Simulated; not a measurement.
# CdO: field-gradient calculation

System: CdO (Fm-3m, 2 atoms in the cell).
Method: DFT, PBE, plane waves, PAW, no spin polarisation.

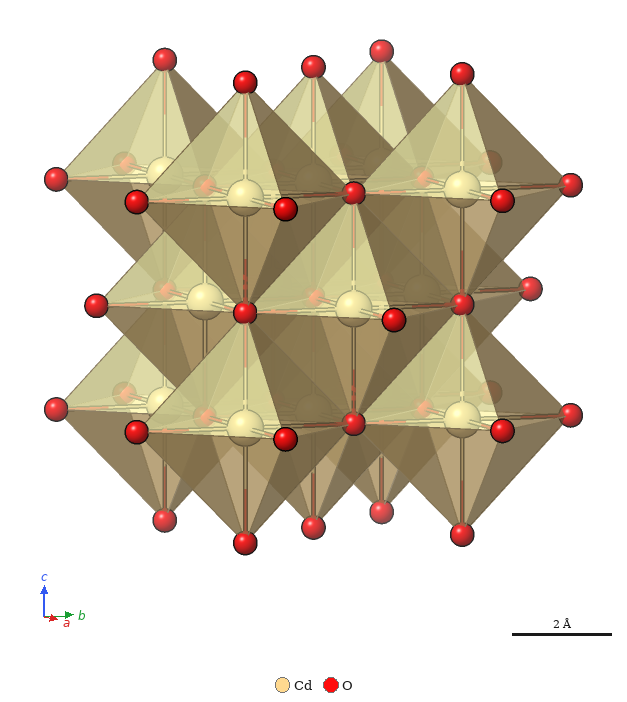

Fig. 1: The input geometry (polyhedral view of the cell 4 times as large as that of the calculation, set on its symmetry axes, seen slightly off an axis; polyhedra are completed across the faces of the cell).

**Input**
```yaml
crystal:
  lattice:
    - [0.0, 2.3495, 2.3495]
    - [2.3495, 0.0, 2.3495]
    - [2.3495, 2.3495, 0.0]
  atoms:
    - { symbol: Cd, position: [0.0, 0.0, 0.0] }
    - { symbol: O, position: [0.5, 0.5, 0.5] }
  symmetry: { detect: false }
kpoints:
  mp_grid: { grid: [9, 9, 9] }
scf:
  occupations: { method: fermi_dirac, width: 0.05 }
  mixing: { preconditioner: kerker }
hamiltonian:
  xc: pbe
  pseudopotentials: { kind: paw }
output:
  forces: true
  stress: true
  populations: true
  efg: { quadrupole_moments_barn: { O: -0.02558 }, contact_densities: true }
```

Command:
```bash
dft run input.yaml --threads 1 --pin off --max-ram 3072MiB --backend cpu --events-out ev --progress --plain --runs-dir out
```

**Log**
```
Cd: output.efg is read without spin–orbit coupling, which moves field gradients at and beside such atoms by some per cent and up to a factor of two; PAW files take it under magnetization.noncollinear and magnetization.spin_orbit
Engine: dft, aarch64-unknown-linux-gnu
Pseudopotentials: kind: paw
Pseudopotential: Cd, paw, valence charge 20, recommended cutoff 420 eV (normal), Cd.paw
Pseudopotential: O, paw, valence charge 6, recommended cutoff 420 eV (normal), O.paw
Functional definition: PBE
  parameter kappa = 0.804
  parameter beta = 0.06672455060314922
  exchange = pbe_x(kappa = kappa, mu = beta*pi^2/3)
  correlation = pbe_c(beta = beta)
Crystal: 2 atoms, lattice volume = 25.939 Å³
Basis set: ecut = 420 eV, 531 PW (Γ), exchange–correlation on 48×48×48 points (8 copies of the dense FFT grid, shifted against one another)
Bands: 17, of which v1, the nominal top of the filled ones, is band 13 counted from 1 (12 counted from 0)
Symmetry: 1 space group operations
k-points: 365 of 729 (time reversal used)
Non-local potential: Cd, projectors of the file, l = 0: 3, l = 1: 2, l = 2: 2, l = 3: 1
Non-local potential: O, projectors of the file, l = 0: 2, l = 1: 2, l = 2: 1
PAW form: soft (Blöchl's): semilocal exchange-correlation on the pseudo side does not see the compensation charge
PAW one-centre angular grid: Cd, 590 points (default); XC on 64 Gauss nodes
PAW one-centre angular grid: O, 110 points (default); XC on 64 Gauss nodes
Initial density: superposition of atomic densities (neutral atoms: chi_scale 0, normalization atom), corrected by the library's trained network
Initial wavefunctions: pseudopotential atomic-orbital guess
Functional: x = pbe(κ = 0.804, μ = 0.2195149727645171), c = pbe(β = 0.06672455060314922)
SCF iter   1: F=—  HF=-8821.419874 eV  |F-HF|=—  |Δ(HF+E_count)|=         —  Δρ=1.06e-3  dr2=1.53e-4  ethr=1.77e-3  ⟨swp⟩=5.1  Hψ=27849  notcnv=0
SCF iter   2: F=—  HF=-8821.420230 eV  |F-HF|=—  |Δ(HF+E_count)|=   3.56e-4  Δρ=4.47e-4  dr2=2.28e-5  ethr=5.87e-7  ⟨swp⟩=2.2  Hψ=12551  notcnv=0
SCF iter   3: F=—  HF=-8821.420294 eV  |F-HF|=—  |Δ(HF+E_count)|=   6.38e-5  Δρ=1.80e-4  dr2=3.73e-6  ethr=8.79e-8  ⟨swp⟩=2.0  Hψ=9122  notcnv=0
SCF iter   4: F=—  HF=-8821.420297 eV  |F-HF|=—  |Δ(HF+E_count)|=   3.44e-6  Δρ=5.39e-5  dr2=2.44e-7  ethr=1.43e-8  ⟨swp⟩=2.1  Hψ=7673  notcnv=0
iter 5 did not close the SCF: its close was put off for the readings that it lacked (scf_convergence_deferred on its scf_iter line)
SCF iter   5: F=-8821.420298 eV  HF=-8821.420298 eV  |F-HF|=9.18e-9  |Δ(HF+E_count)|=   4.57e-7  Δρ=9.58e-6  dr2=1.03e-8  ethr=9.39e-10  ⟨swp⟩=2.0  Hψ=9491  notcnv=0
SCF iter   6: F=-8821.420298 eV  HF=-8821.420298 eV  |F-HF|=2.69e-10  |Δ(HF+E_count)|=   1.28e-8  Δρ=1.20e-6  dr2=2.44e-10  ethr=3.95e-11  ⟨swp⟩=1.8  Hψ=18634  notcnv=0
SCF 1 converged in 6 iterations: F = -8821.420298 eV  dr2 = 2.44e-10
  greatest PAW one-centre occupation: 1.000 electrons in one spin orbital (limit 2), on the Cd atom at site 0 (counted from 0), in its partial waves of l = 1
```

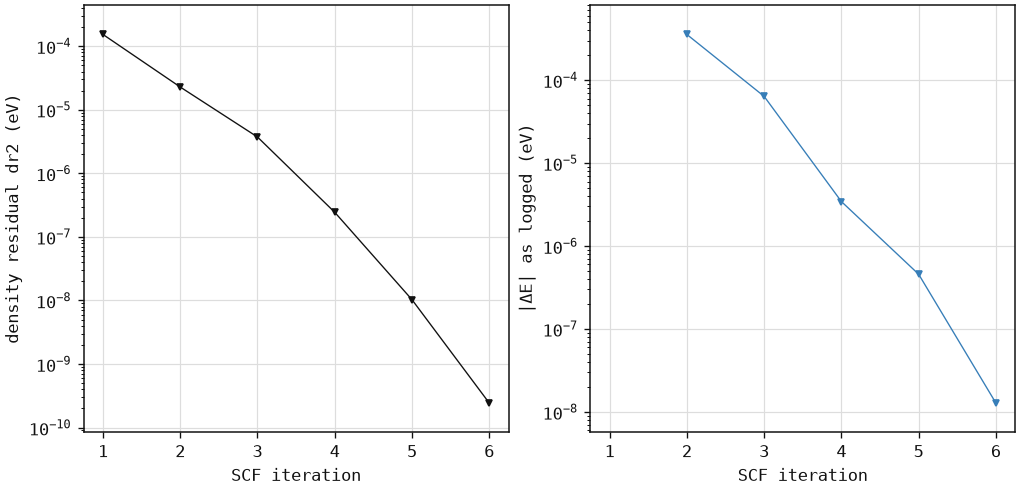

Fig. 2: Convergence of the self-consistent field: density residual dr2 and size of the energy change against the SCF iteration. The residual falls at every step.

```
SCF converged after 6 iterations
Free energy (F): -8821.420298 eV
Harris-Foulkes:  -8821.420298 eV  (|F-HF|=2.69e-10)
Internal energy: -8821.419575 eV  (E = F + TS)
E sigma→0 (E₀):  -8821.419936 eV
Entropy (-TS):   -0.000723 eV (-0.361 meV/atom)
Fermi energy:    12.844050 eV
--- Per-component energies (eV) ---
  E_band       = -351.865730
  E_kinetic    = 680.119188
  E_local      = -3035.254910  (includes V_loc(G=0)·N_el)
  E_nonlocal   = 83.879556
  E_hartree    = 1406.922896
  E_xc         = -250.366139
  E_vxc        = -315.646559  (∫ρ·V_xc dr)
  E_paw        = -4243.122480  (= ΣΔE_a)
  E_vpaw       = -578.810244  (= ΣTr[D̂ρ^β])
  E_aug_tail   = 0.002387  (compensation charges beyond the density's cutoff)
  E_ewald      = -3463.600073
  E_smearing   = -0.000723  (= −TS)
  E_closure    = 0.000000  (closes the sum)
  Σ components = -8821.420298   (vs F -8821.420298, Δ=0.00e0)
--- Forces (eV/Å), atoms counted from 1 ---
  atom   1  Cd     0.00000004    -0.00000007    -0.00000003
  atom   2  O     -0.00000000     0.00000000     0.00000000
  max |Σ_I F_I| component: 6.42e-8 eV/Å
--- Stress (GPa, compression-positive) ---
        6.092417      -0.000000      -0.000000
       -0.000000       6.092417      -0.000000
       -0.000000      -0.000000       6.092417
  P = ⅓ Tr σ = 6.0924 GPa (60.924 kbar)
--- PAW observables at the nuclei: V_zz in 10²¹ V/m², potentials from the cell's mean, atoms counted from 1 ---
  atom   1  Cd V_zz =    -0.000000   η = 0.9309   by run symmetry: not_imposed
            electrostatic potential = -7711.043955 V   contact ρ = 1035865.945451 e/Å³
  atom   2  O  V_zz =    -0.000000   η = 0.3294   by run symmetry: not_imposed   C_q = +0.0000 MHz
            electrostatic potential = -628.839727 V   contact ρ = 2159.848807 e/Å³
--- Band table (eV; the first three rows and the last of 365) ---
  k-point 0: bands = ["-87.7091", "-48.8001", "-48.8001", "-48.8001", "-4.6633", "5.9951", "5.9951", "5.9951", "6.2996", "6.2996", "11.3338", "11.3338", "11.3338", "12.2874", "27.2141", "29.7352", "29.7352"]
  k-point 1: bands = ["-87.7090", "-48.8020", "-48.8004", "-48.8004", "-4.5788", "5.9440", "6.0109", "6.0109", "6.2216", "6.2216", "10.3489", "11.5056", "11.5056", "13.4566", "25.9515", "28.7148", "28.7148"]
  k-point 2: bands = ["-87.7087", "-48.8070", "-48.8011", "-48.8011", "-4.3562", "5.7457", "5.8429", "5.8429", "6.2625", "6.2625", "9.4060", "11.9198", "11.9198", "14.9723", "23.4787", "26.9855", "26.9855"]
  k-point 364: bands = ["-87.7081", "-48.8161", "-48.8040", "-48.8030", "-3.8798", "5.1627", "5.4674", "5.5112", "6.5332", "6.5398", "8.9305", "12.0949", "12.5779", "17.7533", "19.8681", "23.7229", "24.7819"]
--- Löwdin populations: 2 sites ---
  site symbol       q [e]
     0     Cd     18.6439
     1      O      7.1771
  spilling = 0.006886 (of n_electrons = 26.000000)
```

**File populations.tsv**
```
# site	symbol	l	j	q
# orbitals = lowdin
# n_electrons = 26.000000
# spilling = 0.006886
0	Cd	0_4S	-	1.997501
0	Cd	0_5S	-	0.663325
0	Cd	1_4P	-	5.998637
0	Cd	2_4D	-	9.984416
1	O	0_2S	-	1.918628
1	O	1_2P	-	5.258446
```

**Results in brief**

- outcome: converged
- space group (tolerance 0.01 Å): Fm-3m (225)
- electrons treated: 26
- free energy: −8821.4203 eV
- Fermi energy: 12.844 eV
- pressure: 6.09 GPa
- field gradient V_zz (10²¹ V/m²): zero at all sites
- largest force (length of the vector): under 0.001 eV/Å
- hardware: 1 thread of Arm Neoverse V1, 24 GiB of memory available, shared host
- wall time: 16 s
- peak memory: 0.46 GiB

Settings chosen away from the usual ones: crystal.symmetry = {"detect": false}, scf.mixing.preconditioner = "kerker". Warnings of the run: the field gradients leave out spin–orbit coupling. The cell is under a pressure of 6.1 GPa at this level, so it is not at its equilibrium volume.
